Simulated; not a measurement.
# Charge state 0 of Mo_Si in SiC (P6_3mc), part 2 of 2

How does the lattice of SiC (P6_3mc) respond to Mo_Si at charge 0, and which states lie at the filling edge? The model is a cell of 108 host atoms with 1 Si taken out and 1 Mo put in.

Plane-wave PAW DFT, r2SCAN; relaxation and single points of a defect supercell.

So far: Set-up; Geometry, r2SCAN.

### 3. Single point

Level of this step: plane-wave PAW DFT, r2SCAN; single point of a neutral defect supercell on the structure relaxed with r2SCAN; PAW set soft_1.

The relaxed structure is kept and the sampling changed to a 2×2×2 shifted mesh. This run also reports how far each state near the gap is spread, and the spin density at the nuclei.

The sampling is now a 2×2×2 shifted mesh.

Input file q0_M2.point/input.yaml:

```yaml
crystal:
  checkpoint: "../q0_M2.relax.run"
  host: checkpoint
basis:
  ecutwfc: 500
  xc_grid: 2
hamiltonian:
  xc: r2scan
  pseudopotentials: { kind: paw, paw: { folder: soft_1 } }
kpoints:
  mp_grid: { grid: [2, 2, 2], shift: [0.5, 0.5, 0.5] }
magnetization:
  spin_polarized: true
  initial_magnetization: 2
  spin_locking: { lock_magnetization: hard }
scf:
  occupations: { method: fermi_dirac, width: 0.01 }
  max_iter: 60
output:
  forces: true
  eigenvalues: true
  charged_corrections:
    epsilon: [7.09, 7.09, 7.35]
    static_epsilon: [10.43, 10.43, 10.95]
    defect_position: [0.666667, 0.666667, 0.499722]
  eigenstates: { localisation: true }
  populations: true
  efg: {}
  band_densities: [{ bands: [v1, v1] }, { bands: [c1, c1] }]
  write_density: true
  write_potential: true
  volumetric_format: npy
checkpoint:
  read: "../q0_M2.relax.run"
  write: "../q0_M2.point.run"
  compress: false
  write_wavefunctions: false
  write_every: 100000
```

On the command line:

```bash
> dft run input.yaml --threads 4 --pin off --max-ram 15073MiB --backend cpu --events-out ev --progress --plain --runs-dir out
```

Numbers of over 12 decimals in the logs are rounded to 6 here.

The log of the run:

```text
[...]
crystal.checkpoint: the structure is that of <dir>, a `relax` run, at its step 6: its result, under r2scan at a charge of 0 e; 108 atoms read, 0 with a starting moment; crystal.structure_sha256 for this input is
Mo: output.efg is read without spin–orbit coupling, which moves field gradients at and beside such atoms by some per cent and up to a factor of two; PAW files take it under magnetization.noncollinear and magnetization.spin_orbit
[...]
Crystal: 108 atoms, lattice volume = 1116.095 Å³
Basis set: ecut = 500 eV, 28399 PW (Γ), exchange–correlation on 144×144×240 points (8 copies of the dense FFT grid, shifted against one another)
Bands: 330, of which v1, the nominal top of the filled ones, is band 221 counted from 1 (220 counted from 0)
Symmetry: 1 space group operations
[...]
k-points: 4 of 8 (time reversal used)
[...]
Stability of the state it starts from, as read at its close in the collinear treatment: not read, because the mixer in use, unlike msr1, does not test its closes by its own steps (another_mixer); its run was given moments
Starting moments: Σ|m| = 2 μB on 108 of 108 sites; this step starts from the density that it was given
[...]
SCF iter   9: F=-52456.538192 eV  HF=-52456.538192 eV  |F-HF|=3.36e-9  |Δ(HF+E_count)|=   3.45e-7  Δρ=1.46e-6 (↑1.41e-6 ↓1.46e-6)  dr2=6.70e-8  dr2_τ=3.89e-10  dr2_m=2.31e-9  M=2.000 μB ∫|m|=2.242 μB  ethr=2.26e-11  ⟨swp⟩=11.1  Hψ=17245  notcnv=0
SCF 1 converged in 9 iterations: F = -52456.538192 eV  dr2 = 6.70e-8
[...]
this state was not tested for a lower state beside it, because the mixer in use, unlike msr1, does not test its closes by its own steps (another_mixer; see scf.mixing.algorithm and scf.lower_state_search)
SCF converged after 9 iterations
Magnetization: 2.0000 μB (222.0000 up, 220.0000 down)
Absolute magnetization: 2.2479 μB (∫|ρ↑−ρ↓|, with the PAW one-centre terms)
[...]
Per-site moments (μB) at R_I (Å): [(-3.6381102766904106e-6, 0.776130), (-7.388639883987179e-6, 0.775978), (0.000505604, 0.776527), [... 105 left out ...]
Free energy (F): -52456.538192 eV
[...]
Internal energy: -52456.538192 eV  (E = F + TS)
E sigma→0 (E₀):  -52456.538192 eV
Fermi energy:    11.371497 (↑ 11.371548, ↓ 10.747580) eV
[...]
--- Forces (eV/Å), atoms counted from 1 ---
  atom   1  Si     0.04229947    -0.02222888     0.03504591
  atom   2  Si    -0.04875722     0.03008097     0.03913825
  [... 2 atoms left out ...]
  atom   5  Si    -0.10772988    -0.02474100    -0.07381085
  [... 23 atoms left out ...]
  atom  29  Si     0.10851275    -0.04069784     0.00139709
  [... 23 atoms left out ...]
  atom  53  Si    -0.02627057     0.10859463    -0.07057753
  [... 5 atoms left out ...]
  atom  59  C     -0.13004055    -0.00682515    -0.07162130
  [... 11 atoms left out ...]
  atom  71  C     -0.07205784     0.03931847    -0.02994240
  [... 5 atoms left out ...]
  atom  77  Si     0.04573149    -0.02504614     0.05523774
  [... 11 atoms left out ...]
  atom  89  Si     0.08343932    -0.06683954    -0.00006934
  [... 11 atoms left out ...]
  atom 101  Mo     0.18114446    -0.08812333     0.14612687
  [... 2 atoms left out ...]
  atom 104  C      0.11116850    -0.06952285    -0.07999069
  [... 2 atoms left out ...]
  atom 107  C     -0.06676274     0.10442122    -0.07297257
  [... 1 atom left out ...]
  max |Σ_I F_I| component: 7.05e-2 eV/Å
--- PAW observables at the nuclei: V_zz in 10²¹ V/m², potentials from the cell's mean, atoms counted from 1 ---
  [... 8 lines on atoms farther from the defect left out ...]
  atom   5  Si V_zz =    -0.591461   η = 0.3001   by run symmetry: allowed
            electrostatic potential = -1361.704659 V   contact ρ = 12850.797857 e/Å³   contact ρ_s (e/Å³): all electrons +0.364001, valence +0.356685
  [... 46 lines on atoms farther from the defect left out ...]
  atom  29  Si V_zz =    -0.579195   η = 0.2831   by run symmetry: allowed
[...]
atom  53  Si V_zz =    -0.598360   η = 0.2828   by run symmetry: allowed
[...]
atom  59  C  V_zz =    -0.535637   η = 0.1419   by run symmetry: allowed
[...]
atom  71  C  V_zz =    -0.621809   η = 0.1537   by run symmetry: allowed
[...]
atom  77  Si V_zz =    -0.650027   η = 0.1388   by run symmetry: allowed
[...]
atom  89  Si V_zz =    -0.576854   η = 0.2895   by run symmetry: allowed
[...]
atom 101  Mo V_zz =    -1.253377   η = 0.8722   by run symmetry: allowed
[...]
atom 104  C  V_zz =    -0.576334   η = 0.0551   by run symmetry: allowed
[...]
atom 107  C  V_zz =    -0.528220   η = 0.1436   by run symmetry: allowed
[...]
--- Band table (eV; the first three rows and the last of 8) ---
[...]
[... further k-points left out ...]
--- Löwdin populations: 108 sites ---
  site symbol       q [e]    m [muB]
     0     Si      2.9322     0.0000
     1     Si      2.9351     0.0001
  [... 2 atoms left out ...]
     4     Si      2.9596     0.0240
  [... 23 atoms left out ...]
    28     Si      2.9578     0.0242
  [... 23 atoms left out ...]
    52     Si      2.9597     0.0241
  [... 5 atoms left out ...]
    58      C      4.9055    -0.0230
  [... 11 atoms left out ...]
    70      C      4.9006    -0.0267
  [... 5 atoms left out ...]
    76     Si      2.9606     0.0254
  [... 11 atoms left out ...]
    88     Si      2.9579     0.0243
  [... 11 atoms left out ...]
   100     Mo     13.1375     1.7163
  [... 2 atoms left out ...]
   103      C      4.9184    -0.0021
  [... 2 atoms left out ...]
   106      C      4.9058    -0.0229
  [... 1 atom left out ...]
  spilling = 0.009916 (of n_electrons = 442.000000)
--- Band densities, each state counted as filled ---
  window                                       electrons  max residual (eV)  cut levels
  bands: [v1, v1]                    1.000000 + 1.000000             8.1e-5           0
  bands: [c1, c1]                    1.000000 + 1.000000             6.9e-5           0
```

The job ended after 8.8 min (4 threads of Arm Neoverse V1, shared host; peak memory 9.2 GiB).

Reading the cycles: dr2 is the Hartree energy of the density residual (eV), the measure of convergence; HF is the Harris–Foulkes estimate of the energy, which meets the free energy F at convergence.

Under r2SCAN at a 2×2×2 shifted mesh the largest force component on this structure is 0.18 eV/Å, so it isn't at rest in these settings.

From eigenstates.tsv, first k-point; energies on the run's zero. The participation number counts the atoms that a state is spread over, of 108; bands count from 0.

| spin | band | energy (eV) | occupation | participation | largest share on | share |
| --- | --- | --- | --- | --- | --- | --- |
| down | 214 | 8.851 | 1.00 | 63.0 | C71 | 0.04 |
| down | 215 | 8.932 | 1.00 | 67.5 | C8 | 0.03 |
| down | 216 | 9.043 | 1.00 | 76.6 | C108 | 0.02 |
| down | 217 | 9.073 | 1.00 | 75.8 | C94 | 0.02 |
| down | 218 | 9.136 | 1.00 | 76.2 | C93 | 0.02 |
| down | 219 | 9.263 | 1.00 | 80.0 | C10 | 0.02 |
| down | 220 | 12.147 | 0.00 | 35.8 | Mo101 | 0.13 |
| down | 221 | 12.247 | 0.00 | 33.7 | Mo101 | 0.14 |
| down | 222 | 12.375 | 0.00 | 9.7 | Mo101 | 0.31 |
| down | 223 | 12.477 | 0.00 | 14.3 | Mo101 | 0.25 |
| down | 224 | 12.710 | 0.00 | 38.4 | Mo101 | 0.13 |
| up | 216 | 9.023 | 1.00 | 76.6 | C108 | 0.02 |
| up | 217 | 9.054 | 1.00 | 76.1 | C94 | 0.02 |
| up | 218 | 9.126 | 1.00 | 75.2 | C103 | 0.03 |
| up | 219 | 9.252 | 1.00 | 79.2 | C10 | 0.02 |
| up | 220 | 10.611 | 1.00 | 3.1 | Mo101 | 0.55 |
| up | 221 | 10.767 | 1.00 | 3.3 | Mo101 | 0.54 |
| up | 222 | 12.027 | 0.00 | 26.5 | Mo101 | 0.16 |
| up | 223 | 12.164 | 0.00 | 25.6 | Mo101 | 0.16 |
| up | 224 | 12.488 | 0.00 | 24.4 | Mo101 | 0.17 |
| up | 225 | 12.611 | 0.00 | 74.3 | Mo101 | 0.04 |
| up | 226 | 12.701 | 0.00 | 56.3 | Mo101 | 0.09 |

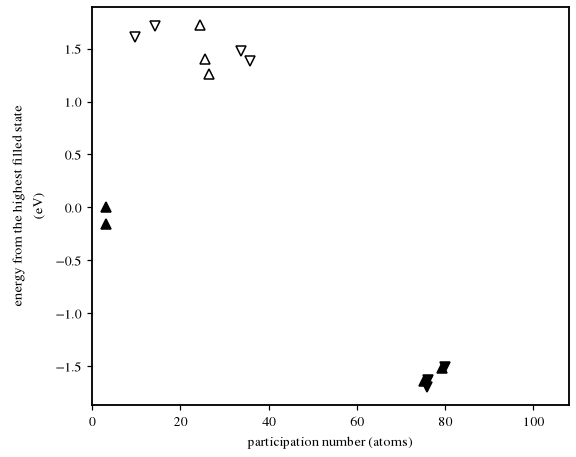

States next to the filling edge at the first k-point: energy against spread. Filled marks are occupied, open marks empty; triangles up and down are the spins.

Under r2SCAN at the first k-point of a 2×2×2 shifted mesh, the highest filled state is spin up, spread over 3 of 108 atoms, and the lowest empty one, 1.26 eV above it, is spin up, spread over 27 of 108 atoms.

Löwdin populations of the atoms near the centre, and their excess over far atoms of the same element, which can also hold differences between inequivalent host sites (the log counts sites from 0):

| atom | distance from the centre (Å) | electrons | excess |
| --- | --- | --- | --- |
| Mo101 | 0.04 | 13.137 | - |
| C107 | 2.01 | 4.906 | -0.072 |
| C59 | 2.01 | 4.906 | -0.072 |
| C71 | 2.03 | 4.901 | -0.077 |
| C104 | 2.06 | 4.918 | -0.060 |
| Si29 | 3.09 | 2.958 | 0.016 |
| Si89 | 3.09 | 2.958 | 0.017 |
| Si5 | 3.10 | 2.960 | 0.018 |

The largest moments in the atoms' spheres: Mo101 0.93, C71 -0.01, Si65 0.01, Si77 0.01, Si53 0.01, Si5 0.01 μB.

Contact couplings A = (2/3) μ0 ge μB gN μN ρs / (2S h), for each element's most abundant magnetic isotope:

| atom | isotope | distance from the centre (Å) | contact spin density (e/Å³) | A (MHz) |
| --- | --- | --- | --- | --- |
| Mo101 | 95Mo | 0.04 | -2.95 | 64.0 |
| Si99 | 29Si | 3.11 | 0.387 | -25.5 |
| Si51 | 29Si | 3.11 | 0.386 | -25.4 |
| Si63 | 29Si | 3.12 | 0.376 | -24.8 |
| Si65 | 29Si | 3.11 | 0.368 | -24.3 |
| Si77 | 29Si | 3.11 | 0.367 | -24.2 |
| Si53 | 29Si | 3.10 | 0.365 | -24.0 |
| Si5 | 29Si | 3.10 | 0.364 | -24.0 |
| Si29 | 29Si | 3.09 | 0.363 | -23.9 |
| Si89 | 29Si | 3.09 | 0.363 | -23.9 |

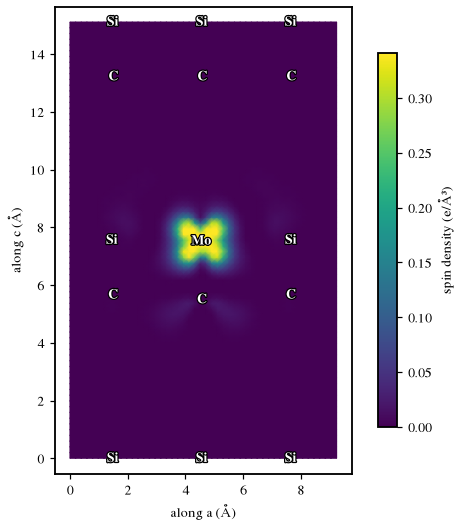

Spin density in the ac plane at fractional y = 0.667, through the centre, with atoms of Si and C and Mo within 0.45 Å of it.

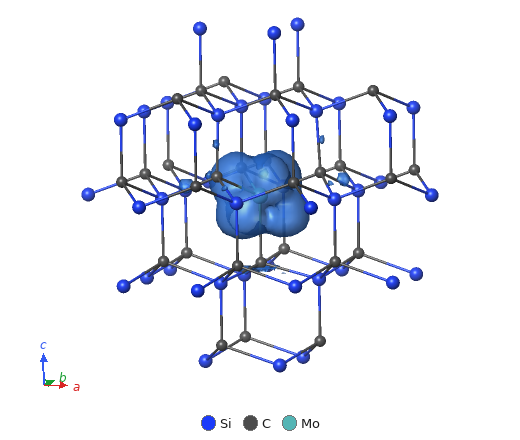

Surface of spin density = 0.022 e/Å³, which holds about 70 % of the integral of its size. Atoms within 5.5 Å of the centre are drawn.

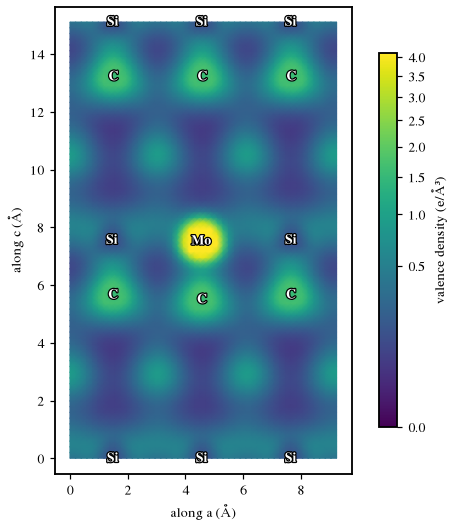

Valence density in the ac plane at fractional y = 0.667, through the centre, with atoms of Si and C and Mo within 0.45 Å of it. It is the smooth field of the valence electrons, not physical close to the nuclei. The colour scale is stretched toward low values.

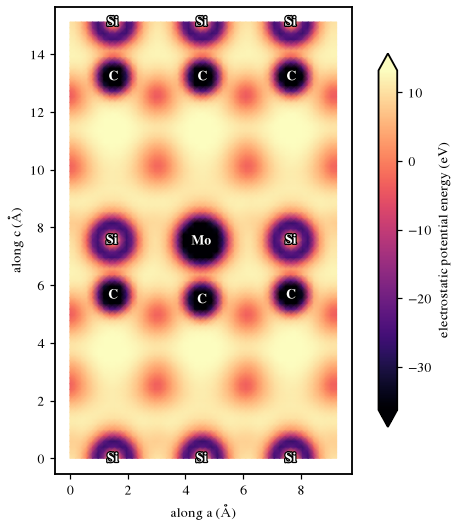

Electrostatic potential energy in the ac plane at fractional y = 0.667, through the centre, with atoms of Si and C and Mo within 0.45 Å of it. With pseudopotentials it is smooth inside the atoms' cores, unlike the true potential.

From the caveats of place-levels on the r2SCAN run of this state at a 2×2×2 shifted mesh, each cut to its opening words:

- charge 0 (2 μB): flagged: stability check not made

### 4. Outcome

```json
{
  "charge": "0",
  "total moment": "2.00 μB, locked in the input",
  "energy gained in the first finished relaxation of this state as set up": "4.59 eV, from the randomly displaced start",
  "largest displacement from the ideal sites": "0.16 Å",
  "neighbours of Mo101": "C 2.02, C 2.03, C 2.03, C 2.03, Si 3.09, Si 3.09, Si 3.09, Si 3.10, Si 3.10, Si 3.10, Si 3.10, Si 3.11, Si 3.11, Si 3.13 Å",
  "move of Mo101 off its site": "0.04 Å",
  "highest filled state at the first k-point": "spin up, spread over 3 of 108 atoms",
  "lowest empty state at the first k-point": "1.26 eV above it, spin up, spread over 27 of 108 atoms"
}
```

**Reading.** At charge 0 the cell relaxes by 4.59 eV from its start (a figure that depends in part on that start) in its first finished relaxation; after the last one (r2SCAN) atoms stand up to 0.16 Å from the ideal sites; at the first k-point the highest filled state is spread over 3 of 108 atoms and the lowest empty one lies 1.26 eV above it. place-levels (r2SCAN) holds charge 0 at 2 μB (lowest) and 0 μB (0.83 eV over the lowest), and puts (+1/0) at 0.89 eV and (0/−1) at 2.42 eV (with band filling) above the valence top, with a gap of 2.37 eV. The energy fell by 4.585 eV from the randomly displaced start; against the sites as typed, C104 ends farthest off, by 0.16 Å, once the mean shift is taken out. Keep in mind: r2SCAN makes the gap too small and tends to spread out bound carriers; force components of up to 0.18 eV/Å remain in a run at the final settings.

[Logs are printed without paths, hosts, clocks, repeated set-up lines and the standing remarks that a program may print on its own settings, such as how far it seeks lower states.]

[Hosts, paths, dates, database ids (printed as entryN), source tags and the programs' standing remarks are cut or masked in the printed files.]

[A defect's name tells the site on which it was built; relaxed atoms can leave that site.]

[For some hosts the program warned that the k-mesh of the response run may be too coarse for force constants and the static dielectric constant; such warnings are not shown here.]
